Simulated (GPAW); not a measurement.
# What local fields do to CsBr

CsBr, cubic, space group Pm3̄m (No. 221); a = 4.149 Å. The run used LDA in GPAW, in the random-phase approximation with local fields, on a mesh of 12 × 12 × 12 k-points, with Lorentzian lines of 0.20 eV full width, widened afterwards by a Gaussian of 0.30 eV to dampen the ripples of the k-mesh.

An outer field makes the electrons answer unevenly within the cell, and that unevenness acts back on them. Leaving it out gives the dashed curve.

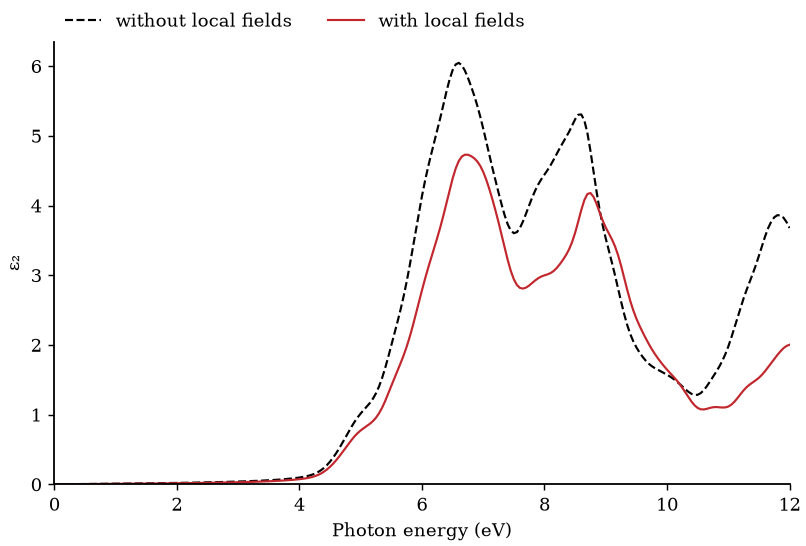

Local fields take the electrons' dielectric constant ε∞ from 3.74 to 3.18, a change of −15.0 %. Over the range shown they shrink the area under ε₂ by 24 %. The tallest peak of ε₂ stays near 6.7 eV while its height goes from 6.05 to 4.73.

Weak waves in the curves can still stem from the k-mesh. The attraction between electron and hole is left out; with a gap this wide it binds excitons that shape the first part of a measured spectrum. LDA as a rule gives too small a gap, so direct absorption probably starts at a higher energy in the real crystal.

Values given without a source come from calculations.

Measured cost of this study's runs, whether or not they are used above (GPAW, LDA, CsBr, 2 atoms, cutoff 450 eV), all on 1 thread of AMD EPYC 7B13 (Zen 3), shared host:

| run | k-mesh | local-field cutoff | wall time |
| --- | --- | --- | --- |
| SCF | 6×6×6 | – | 4.6 s |
| states at fixed density | 12×12×12 | – | 1.7 min |
| dielectric function | 12×12×12 | 60 eV | 15 s |

Each time is that of one step. Some steps read the files of earlier runs, which need not all be listed here.
